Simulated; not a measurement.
# ThGeO4 (I4_1/amd):V_Ge, thermodynamic levels from a 48-atom cell, part 3 of 3

Aim: at which Fermi levels does V_Ge in ThGeO4 (I4_1/amd) change its charge? The model is a cell of 48 host atoms with 1 Ge taken out.

Place-levels on PBEsol runs: charge-transition levels and formation energies with image-charge correction and potential alignment at the atomic sites.

So far. Step 3 (place-levels, PBEsol): Under PBEsol the gap is 3.90 eV, (0/−1) 0.07, (−1/−2) 0.48, (−2/−3) 0.94, (−3/−4) 1.03 eV.

### Step 4. place-levels, r2SCAN

Level of this step: place-levels on r2SCAN runs: charge-transition levels and formation energies with image-charge correction and potential alignment at the atomic sites.

r2SCAN on the same structure is run to see how far the result rests on the functional, though not on the errors that semilocal functionals share; the sampling changes too, to the zone centre alone, so differences hold both changes.

Input file qm4.r2scan/input.yaml:

```yaml
crystal:
  checkpoint: "../qm4.relax.run"
  host: checkpoint
total_charge: -4
basis:
  ecutwfc: 500
  xc_grid: 2
hamiltonian:
  xc: r2scan
kpoints:
  mp_grid: { grid: [1, 1, 1] }
scf:
  occupations: { method: fermi_dirac, width: 0.01 }
  max_iter: 60
output:
  forces: true
  eigenvalues: true
  charged_corrections:
    epsilon: [3.93, 3.93, 4.27]
    static_epsilon: [14.55, 14.55, 13.71]
    defect_position: [0.5, 0.5, 0.5]
  eigenstates: { localisation: true }
  populations: true
checkpoint:
  write: "../qm4.r2scan.run"
  compress: false
  write_wavefunctions: false
  write_every: 100000
```

It took 16 s on 4 threads of Arm Neoverse V1, shared host; peak memory 1.2 GiB; 59 s of CPU time.

Input file levels.r2scan.yaml:

```yaml
host:
  run: host.r2scan.run
  levels_from: { run: edges.r2scan.run }
states: [qm4.r2scan.run, qm3_M1.r2scan.run, qm2.r2scan.run, qm2_M2.r2scan.run, qm1_M1.r2scan.run, qm1_M3.r2scan.run, q0.r2scan.run, q0_M2.r2scan.run]
geometry_from:
  qm4.r2scan.run: qm4.relax.run
  qm3_M1.r2scan.run: qm3_M1.relax.run
  qm2.r2scan.run: qm2.relax_smeared.run
  qm2_M2.r2scan.run: qm2_M2.relax.run
  qm1_M1.r2scan.run: qm1_M1.relax.run
  qm1_M3.r2scan.run: qm1_M3.relax.run
  q0.r2scan.run: q0.relax_smeared.run
  q0_M2.r2scan.run: q0_M2.relax.run
  host.r2scan.run: host.relax.run
chemical_potentials:
  Ge:
    energy: -4302.906745
    dataset: <sha256 of the dataset>
```

Command:

```console
dft place-levels levels.r2scan.yaml -- --threads 4 --pin off --max-ram 7536MiB
```

Numbers of over 12 decimals in the logs are rounded to 6 here.

What it wrote:

```text
(0/-1) 0.147 eV above the valence edge, 4.473 eV under the conduction edge
(-1/-2) 0.933 eV above the valence edge, 3.687 eV under the conduction edge
(-2/-3) 1.338 eV above the valence edge, 3.282 eV under the conduction edge; not on the lower envelope
[...]
formation energy of charge 0: +12.721 eV with the Fermi level at the valence edge
formation energy of charge -1: +12.868 eV with the Fermi level at the valence edge
formation energy of charge -2: +13.801 eV with the Fermi level at the valence edge
formation energy of charge -3: +15.140 eV with the Fermi level at the valence edge
formation energy of charge -4: +16.366 eV with the Fermi level at the valence edge
  edges by r2scan of host.levels_from (edges.r2scan.run), its mesh sampled to repeats of 36.42 Å (the valence edge -0.001 eV and the conduction edge -0.000 eV from those of the host's own run), gap 4.620 eV; the host is sampled to repeats of 9.75 Å
[... the lines on each state left out ...]
```

It took 0.47 s on 4 threads.

Under r2SCAN the gap is 4.62 eV, (0/−1) 0.15, (−1/−2) 0.93, (−2/−3) 1.34, (−3/−4) 1.23 eV; the steps are inverted, so the lowest state changes at (−2/−4) 1.28 eV; the stage before (PBEsol, at other k-points) gave a gap of 3.90 eV and levels within 0.46 eV of these.

### Step 5. What a wrong or other choice does

In this try the input is made faulty on purpose, to show what that does.

Another version of the file is tried.

levels.try0.yaml is levels.point.yaml with these lines changed:

```diff
-states: [qm4.point.run, qm3_M1.point.run, qm2.point.run, qm2_M2.point.run, qm1_M1.point.run, qm1_M3.point.run, q0.point.run, q0_M2.point.run]
+states: [qm4.relax.run, qm3_M1.point.run, qm2.point.run, qm2_M2.point.run, qm1_M1.point.run, qm1_M3.point.run, q0.point.run, q0_M2.point.run]
-  qm4.point.run: qm4.relax.run
```

Command:

```console
dft place-levels levels.try0.yaml -- --threads 4 --pin off --max-ram 7536MiB
```

What it wrote:

```text
Error: states: the states of charge -4 and -3 were not made alike: the mesh or its shifts (kpoints.further_shifts), scf.occupations
```

Elapsed: 0.76 s, on 4 threads of Arm Neoverse V1, shared host.

The change: a state from another k-mesh.

No levels were formed: the file was rejected.

### Step 6. Side by side

Levels between neighbouring charges, in eV above each run's own valence top:

```csv
,gap (eV),(0/−1),(−1/−2),(−2/−3),(−3/−4),CPU time a state at this stage (restarts are quicker than cold starts)
"PBEsol, 2×2×2 shifted mesh",3.90,0.07,0.48,0.94,1.03,21 min
"r2SCAN on PBEsol structures, zone centre alone",4.62,0.15,0.93,1.34,1.23,5.4 min
```

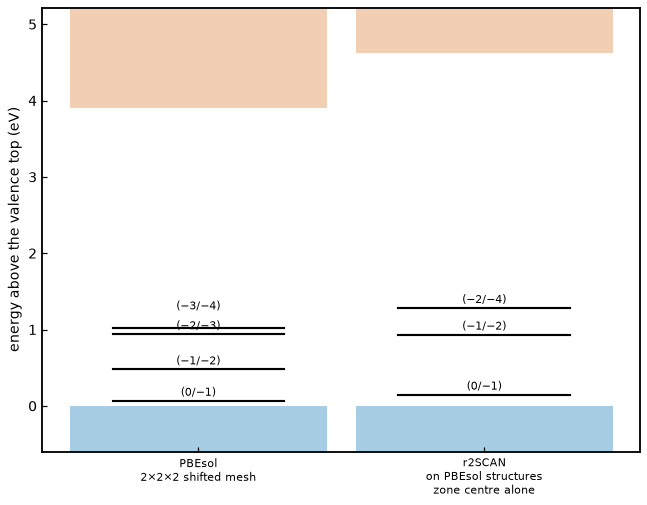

Levels between stable charges at each rung, each against its own band edges (shaded).

### Step 7. Summary of results

| Item | Value |
| --- | --- |
| gap of the host | 3.90 eV (PBEsol) |
| level (0/minus 1) | 0.07 eV above the valence top |
| level (minus 1/minus 2) | 0.48 eV above the valence top |
| level (minus 2/minus 3) | 0.94 eV above the valence top |
| level (minus 3/minus 4) | 1.03 eV above the valence top |
| lowest of the charges placed, just above the valence top (0.02 eV) | 0 |
| lowest of the charges placed, just below the conduction bottom (0.02 eV) | −4 |
| lowest formation energy at mid-gap of the charges run, elemental references | 7.00 eV |

**Reading.** Of the charges placed (−4, −3, −2, −1 and 0), the lowest changes at 0.07 eV (0/−1), 0.48 eV (−1/−2), 0.94 eV (−2/−3) and 1.03 eV (−3/−4) above the valence top, in a gap of 3.90 eV. (0/−1) and (−1/−2) lie nearer to a band edge than the share of the finite-size correction in them (0.61 and 0.73 eV), and that correction holds for a localised charge alone. (0/−1) lies 0.07 eV from a band edge, less than the doubt on such levels. Charges above 0 and below −4 were not placed, so these runs say nothing of levels that involve them. States placed: 0 at 2 μB and 0 μB; −1 at 3 μB and 1 μB; −2 at 2 μB and 0 μB; −3 at 1 μB; −4 at 0 μB. Other spin states or structures, where not listed, weren't placed. Corrections reach 3.0 eV, so the cell is small for these charges and their levels are rough. The program doubts the alignment of potentials for at least one state, a sign that the cell is small. Limits: PBEsol makes the gap too small and tends to spread out bound carriers; where a gas molecule sets a chemical potential or the host's formation energy, its binding is uncorrected; spin–orbit coupling, which can matter with heavy atoms, is left out; force components of up to 0.33 eV/Å remain in a run at the final settings.

[Logs are printed without paths, hosts, clocks, repeated set-up lines and the standing remarks that a program may print on its own settings, such as how far it seeks lower states.]

[Hosts, paths, dates, database ids (printed as entryN), source tags and the programs' standing remarks are cut or masked in the printed files.]

[Where a table of states has a column of steps, it counts the stored structures, which are thinned; the runs took as many ionic steps or more.]

[A defect's name tells the site on which it was built; relaxed atoms can leave that site.]

[For some hosts the program warned that the k-mesh of the response run may be too coarse for force constants and the static dielectric constant; such warnings are not shown here.]
